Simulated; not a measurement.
Single-point calculation, with input and output: HfO₂

System: HfO₂ (6 atoms in the cell).
Method: DFT r2SCAN, scalar-relativistic, plane waves, PAW, no spin polarisation.

The structure derives from an entry of the Crystallography Open Database. It belongs to a series of runs on one base structure; here: mode 12 (514.7 1/cm) frozen in, largest displacement +0.045 A. Figures and captions count atoms from 1; the log counts them from 0 in places.

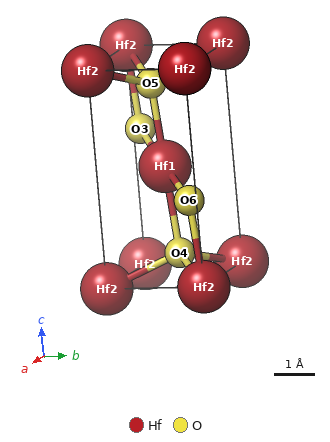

The structure as given in the input (ball-and-stick view of the cell of the calculation, seen slightly off an axis; atoms are numbered from 1 in the order of the input). An atom can appear more than once, as a periodic image. Near neighbours in the periodic cell (some may lie outside the picture): Hf has 8 O at 2.15 to 2.23 Å; O has 4 Hf at 2.15 to 2.23 Å.

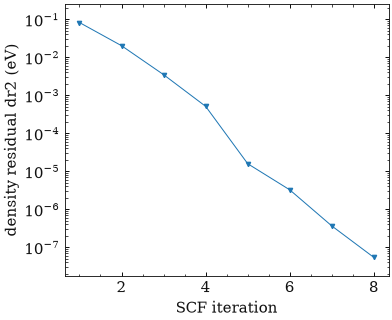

Convergence of the self-consistent field: density residual dr2 against the SCF iteration. The residual falls at every step.

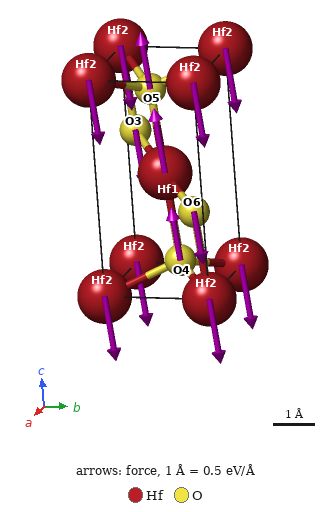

Forces on the atoms as pink arrows (ball-and-stick view of the cell of the calculation, seen slightly off an axis; atoms are numbered from 1 in the order of the input). The largest act on Hf1, Hf2 (0.83 eV/Å); O3, O5 (0.73 eV/Å); O4, O6 (0.68 eV/Å). The geometry is not a stationary point of this energy.

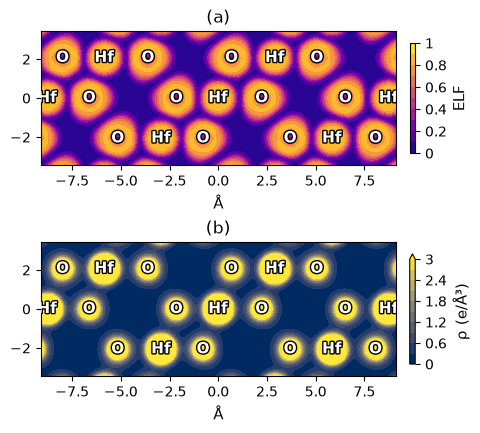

(a) ELF; (b) valence electron density on the (110) plane of the conventional cell. Atoms in the plane: Hf and O. Hf–O (2.15 Å): ρ is about 0.64 e/Å³ halfway; the ELF peaks at about 0.85 in the valence shell of O, 0.6 Å from its nucleus, and drops to about 0.15 between the two atoms. Hf–O (2.21 Å): ρ is about 0.55 e/Å³ halfway; the ELF peaks at about 0.85 in the valence shell of O, 0.7 Å from its nucleus, and drops to about 0.15 between the two atoms. Away from the nuclei the density in this plane falls to 0.02 e/Å³ at its lowest. The strong features right at Hf lie inside the PAW spheres (semicore, d or f shells) and say nothing about bonding. The fields are those of the smooth PAW valence density.

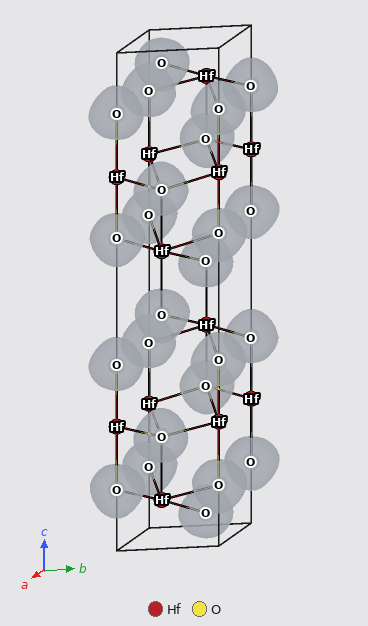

Isosurface of the electron localisation function at 0.6 (grey), seen slightly off an axis. Only the valence region is drawn (cores and ρ < 0.01 e/Å³ removed). Sticks mark near contacts. The outline is the cell set on symmetry axes. Profiles from the grid: Hf–O (2.15 Å): the ELF peaks at about 0.85 in the valence shell of O, 0.6 Å from its nucleus, and drops to about 0.15 between the two atoms. Hf–O (2.21 Å): the ELF peaks at about 0.85 in the valence shell of O, 0.7 Å from its nucleus, and drops to about 0.15 between the two atoms.

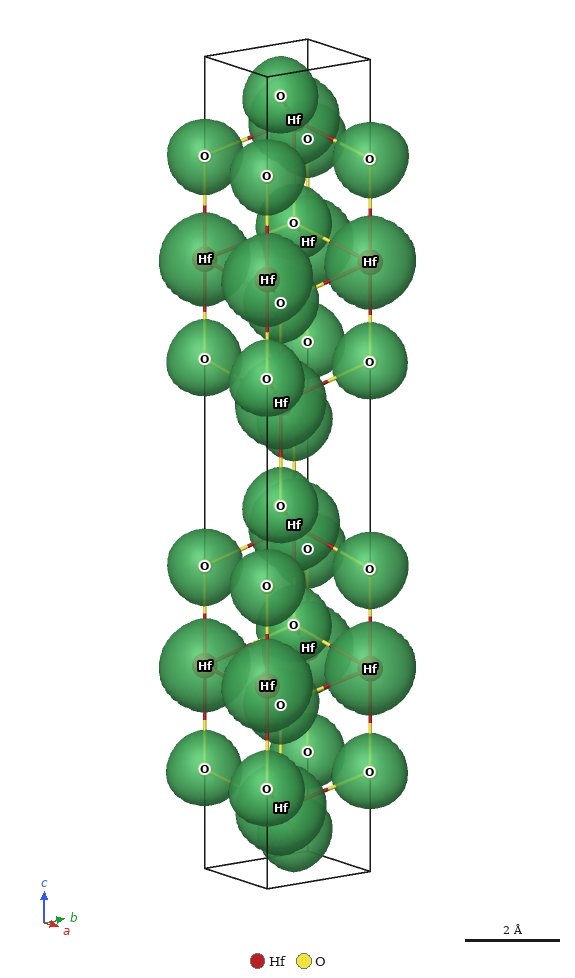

Isosurface of the valence electron density at 0.8 e/Å³ (green), seen slightly off an axis. Sticks mark near contacts. The outline is the cell set on symmetry axes. At this value the density breaks into separate islands; it holds about 85 % of the electrons treated as valence (semicore included). It is pinched off along the Hf–O (2.15 Å) and Hf–O (2.21 Å) contacts. On the grid the lowest density along these lines, outside the cores, is 0.61 e/Å³ (Hf–O, 2.15 Å) and 0.53 e/Å³ (Hf–O, 2.21 Å).

The input that produced these results follows, with the program's output.

## Input
```yaml
crystal:
  lattice:
    - [0.0, -2.5291609878, -2.5291609878]
    - [-2.5291609878, 0.0, -2.5291609878]
    - [2.5291609878, 2.5291609878, -5.0583219756]
  atoms:
    - { symbol: Hf, position: [0.5002737992, 0.5002737992, 0.4991785907] }
    - { symbol: Hf, position: [-0.0002737992, -0.0002737992, 0.0008214093] }
    - { symbol: O, position: [0.1224318723, 0.1224318723, 0.6327043619] }
    - { symbol: O, position: [0.6275681277, 0.6275681277, 0.1172956381] }
    - { symbol: O, position: [0.3775681277, 0.3775681277, 0.8672956381] }
    - { symbol: O, position: [0.8724318723, 0.8724318723, 0.3827043619] }
basis:
  ecutwfc: 500
kpoints:
  mp_grid: { grid: [6, 6, 8] }
hamiltonian:
  xc: r2scan
scf:
  occupations: { method: gaussian, width: 0.05 }
output:
  forces: true
  stress: true
  eigenvalues: true
  write_density: true
  write_potential: true
  elf: true
  volumetric_format: npy
```

Launch command:
```bash
dft run input.yaml --threads 2 --pin off --max-ram 5120MiB --backend cpu --events-out ev --progress --plain --runs-dir out
```

## What the program printed
```
Warning: crystal.symmetry: narrowed to the stabiliser of the k-point mesh — unitary ops 12 → 4; excluded 8 operations that carry a point of the 6×6×8 mesh (shift [0, 0, 0]) off the mesh (the run samples exactly the mesh kpoints.mp_grid names, as under crystal.symmetry.detect: false, and its converged state has the mesh's symmetry, not the crystal's; ε∞, the Born charges and the force constants of a linear response (`dielectric:` by the response, `phonons.method: dfpt`) are averaged over those of the crystal's operations that the state keeps within a tolerance, where `mesh_tensors`, `unaveraged_element` or `gamma_mean_max_change_ev_ang2` stands beside them; a row that `dielectric.field_direction` solves alone is averaged likewise, with nothing beside; a Γ-centred mesh of equal divisions is mapped onto itself by every operation and keeps the whole group, as does a half-shifted one under kpoints.further_shifts: images)
Engine: dft, x86_64-unknown-linux-gnu
Pseudopotentials: kind: paw
Pseudopotential: Hf, paw, valence charge 26, recommended cutoff 500 eV (meta_gga), Hf.paw
Pseudopotential: O, paw, valence charge 6, recommended cutoff 500 eV (meta_gga), O.paw
Functional definition: r2SCAN
  parameter k0 = 0.174
  parameter k1 = 0.065
  parameter a1 = 4.9479
  exchange = r2scan_x(k0 = k0, k1 = k1, a1 = a1)
  correlation = r2scan_c
Crystal: 6 atoms, lattice volume = 64.713 Å³
Basis set: ecut = 500 eV, 1701 PW (Γ), exchange–correlation on 108×108×192 points (64 copies of the dense FFT grid, shifted against one another)
Bands: 46, of which v1, the nominal top of the filled ones, is band 38 counted from 1 (37 counted from 0)
Symmetry: 4 space group operations
k-points: 89 of 288
Non-local potential: Hf, projectors of the file, l = 0: 3, l = 1: 2, l = 2: 2, l = 3: 3
Non-local potential: O, projectors of the file, l = 0: 2, l = 1: 2, l = 2: 1
PAW form: soft (Blöchl's): semilocal exchange-correlation on the pseudo side does not see the compensation charge
PAW frozen core: Hf, regenerated for the run's functional (the file was generated under x = pbe(κ = 0.804, μ = 0.2195149727645171), c = pbe(β = 0.06672455060314922))
PAW frozen core: O, regenerated for the run's functional (the file was generated under x = pbe(κ = 0.804, μ = 0.2195149727645171), c = pbe(β = 0.06672455060314922))
PAW one-centre angular grid: Hf, 974 points (default); XC on 160 Gauss nodes
PAW one-centre angular grid: O, 302 points (default); XC on 160 Gauss nodes
Initial density: superposition of atomic densities (neutral atoms: chi_scale 0, normalization atom), corrected by the library's trained network
Initial wavefunctions: pseudopotential atomic-orbital guess
Functional: x = r2scan, c = r2scan; τ floored in thin density (d = 2e-4 eV/Å³)
SCF iter   1: F=—  HF=-33752.191197 eV  |F-HF|=—  |Δ(HF+E_count)|=         —  Δρ=1.18e-2  dr2=8.23e-2  dr2_τ=4.54e-1  ethr=1.77e-3  ⟨swp⟩=5.9  Hψ=13318  notcnv=0  defer=2
preconditioner: auto → Resta (q_TF=auto, 2.802 Å⁻¹)  ε∞=5.1  [insulator: Δε(μ)=4.436 eV  Ē_g=19.310 eV  σ=0.050 eV  W_gap=1.00  n_scr=28 (ndim 8)  ℏωp=39.2 eV  f_vac=0.062  D(μ)=0.00/eV (n_scr^D=0)  ε∞_Penn≈5.1]
SCF iter   2: F=—  HF=-33752.315059 eV  |F-HF|=—  |Δ(HF+E_count)|=   1.24e-1  Δρ=5.94e-3  dr2=2.02e-2  dr2_τ=2.72e-3  ethr=1.08e-4  ⟨swp⟩=2.0  Hψ=8557  notcnv=0  defer=348
SCF iter   3: F=—  HF=-33752.313913 eV  |F-HF|=—  |Δ(HF+E_count)|=   1.15e-3  Δρ=3.54e-3  dr2=3.49e-3  dr2_τ=8.84e-4  ethr=2.66e-5  ⟨swp⟩=2.0  Hψ=6254  notcnv=0  defer=348
SCF iter   4: F=—  HF=-33752.314033 eV  |F-HF|=—  |Δ(HF+E_count)|=   1.21e-4  Δρ=1.15e-3  dr2=5.11e-4  dr2_τ=8.30e-5  ethr=4.60e-6  ⟨swp⟩=2.0  Hψ=4989  notcnv=0  defer=348
SCF iter   5: F=—  HF=-33752.314076 eV  |F-HF|=—  |Δ(HF+E_count)|=   4.31e-5  Δρ=1.97e-4  dr2=1.58e-5  dr2_τ=2.25e-6  ethr=6.73e-7  ⟨swp⟩=2.0  Hψ=6823  notcnv=0  defer=348
SCF iter   6: F=—  HF=-33752.314085 eV  |F-HF|=—  |Δ(HF+E_count)|=   9.10e-6  Δρ=7.59e-5  dr2=3.24e-6  dr2_τ=4.64e-7  ethr=2.08e-8  ⟨swp⟩=2.0  Hψ=6533  notcnv=0  defer=348
SCF iter   7: F=—  HF=-33752.314085 eV  |F-HF|=—  |Δ(HF+E_count)|=   3.04e-7  Δρ=2.33e-5  dr2=3.63e-7  dr2_τ=3.32e-8  ethr=4.26e-9  ⟨swp⟩=2.0  Hψ=6416  notcnv=0  defer=348
SCF iter   8: F=-33752.314085 eV  HF=-33752.314085 eV  |F-HF|=2.89e-8  |Δ(HF+E_count)|=   4.93e-8  Δρ=9.05e-6  dr2=5.38e-8  dr2_τ=7.06e-9  ethr=1.32e-10  ⟨swp⟩=13.0  Hψ=29881  notcnv=0
SCF 1 converged in 8 iterations: F = -33752.314085 eV  dr2 = 5.38e-8
  Residual-converged pass: ⟨swp⟩=1.0  Hψ=4451  notcnv=0  max |occ|·‖R‖ = 7.1e-9 eV (tolerance 1.0e-8 eV)  dr2=5.38e-8  dr2_τ=7.06e-9  dr2_onsite=3.28e-9  max |Δocc| = 0.0e0
  greatest PAW one-centre occupation: 0.999 electrons in one spin orbital (limit 2), on the Hf atom at site 1 (counted from 0), in its partial waves of l = 3
SCF converged after 8 iterations
Free energy (F): -33752.314085 eV
Harris-Foulkes:  -33752.314085 eV  (|F-HF|=2.89e-8)
Internal energy: -33752.314085 eV  (E = F + TS)
E sigma→0 (E₀):  -33752.314085 eV
Fermi energy:    17.993700 eV
--- Per-component energies (eV) ---
  E_band       = 62.005355
  E_kinetic    = 1550.082543
  E_local      = -11439.155195  (includes V_loc(G=0)·N_el)
  E_nonlocal   = -2305.044067
  E_hartree    = 5255.046050
  E_xc         = -862.291076
  E_vxc        = -1010.769125  (∫ρ·V_xc dr)
  E_paw        = -14542.262502  (= ΣΔE_a)
  E_vpaw       = 2701.716322  (= ΣTr[D̂ρ^β])
  E_aug_tail   = 0.004208  (compensation charges beyond the density's cutoff)
  E_vtau       = 55.073421  (kinetic-family band-sum trace: ∫τ·v_τ [+ j·A + Jᵃ·Aᵃ] dr)
  E_ewald      = -11409.209327
  E_core_change = 0.515280  (= ΣΔE_core)
  E_smearing   = -0.000000  (= −TS)
  E_closure    = -0.000000  (closes the sum)
  Σ components = -33752.314085   (vs F -33752.314085, Δ=0.00e0)
--- Forces (eV/Å), atoms counted from 1 ---
  atom   1  Hf     0.47964202     0.47964202    -0.47964519
  atom   2  Hf    -0.47964202    -0.47964202     0.47964519
  atom   3  O     -0.41878475    -0.41878475     0.41879082
  atom   4  O      0.39027365     0.39027365    -0.39027645
  atom   5  O      0.41878475     0.41878475    -0.41879082
  atom   6  O     -0.39027365    -0.39027365     0.39027645
  max |Σ_I F_I| component: 5.55e-17 eV/Å
--- Stress (GPa, compression-positive) ---
        0.313859      -0.104400       0.104544
       -0.104400       0.313859       0.104544
        0.104544       0.104544       0.313775
  P = ⅓ Tr σ = 0.3138 GPa (3.138 kbar)
--- Band table (eV; the first three rows and the last of 89) ---
  k-point 0: bands = ["-46.7738", "-46.7585", "-15.0939", "-14.6728", "-14.6728", "-14.6210", "-14.6205", "-14.6205", "-3.9891", "-2.7967", "-1.6863", "-1.0774", "4.8581", "4.8581", "4.8581", "4.8682", "4.8682", "4.8886", "4.9077", "4.9077", "4.9284", "4.9287", "4.9287", "4.9294", "4.9368", "5.1173", "10.3046", "10.3046", "10.3104", "11.3688", "11.3688", "12.7026", "13.0426", "13.9305", "13.9305", "15.1751", "15.2221", "15.2221", "20.2691", "20.2691", "20.9669", "20.9669", "22.2510", "23.4238", "25.4751", "25.8706"]
  k-point 1: bands = ["-46.7732", "-46.7591", "-15.0772", "-14.6708", "-14.6708", "-14.6405", "-14.6225", "-14.6225", "-3.9345", "-2.8164", "-1.7022", "-1.1126", "4.8590", "4.8590", "4.8591", "4.8688", "4.8688", "4.8897", "4.9073", "4.9073", "4.9271", "4.9271", "4.9284", "4.9293", "4.9369", "5.1046", "10.3452", "10.3452", "10.4253", "11.3322", "11.3322", "12.7827", "12.9574", "13.9479", "13.9479", "15.0520", "15.1482", "15.1482", "20.3464", "20.3464", "20.9926", "20.9926", "22.4051", "23.3482", "25.6838", "25.8773"]
  k-point 2: bands = ["-46.7716", "-46.7607", "-15.0292", "-14.6952", "-14.6652", "-14.6652", "-14.6282", "-14.6282", "-3.7800", "-2.8934", "-1.7255", "-1.2064", "4.8616", "4.8616", "4.8622", "4.8699", "4.8699", "4.8895", "4.9067", "4.9067", "4.9227", "4.9227", "4.9285", "4.9292", "4.9420", "5.0721", "10.4616", "10.4616", "10.7471", "11.2238", "11.2238", "12.6946", "13.0215", "14.0087", "14.0087", "14.7254", "14.9572", "14.9572", "20.5418", "20.5418", "21.0436", "21.0436", "22.7442", "23.3416", "25.9100", "25.9100"]
  k-point 88: bands = ["-46.7560", "-46.7559", "-15.0310", "-15.0304", "-14.8017", "-14.7973", "-14.7119", "-14.7107", "-2.4378", "-2.2698", "-2.0399", "-1.7862", "4.8769", "4.8769", "4.8821", "4.8826", "4.8844", "4.8846", "4.9018", "4.9027", "4.9041", "4.9042", "4.9114", "4.9130", "4.9229", "4.9245", "10.3941", "10.4627", "11.5773", "11.7462", "11.7632", "11.8501", "13.7656", "14.3351", "14.3365", "14.3913", "14.5785", "14.8257", "20.6603", "20.9992", "21.3396", "21.5579", "23.4765", "23.6093", "24.3716", "24.5221"]
```

## Key numbers

```csv
quantity,value
outcome,converged
space group (tolerance 0.01 Å),R-3m (166)
electrons treated,76
free energy,−33752.3141 eV
Fermi energy,17.994 eV
gap on the k-point mesh,4.27 eV
pressure,0.31 GPa
largest force (length of the vector),0.831 eV/Å
hardware,"2 threads of Oxide Virtual Turin-like (Zen 5), 32 GiB of memory available, shared host"
wall time,17 s (CPU time 33 s)
peak memory,0.72 GiB
```

## Remarks

The program warns: the k-point mesh lowers the symmetry that the run can use. Spin–orbit coupling is left out, which matters for Hf.
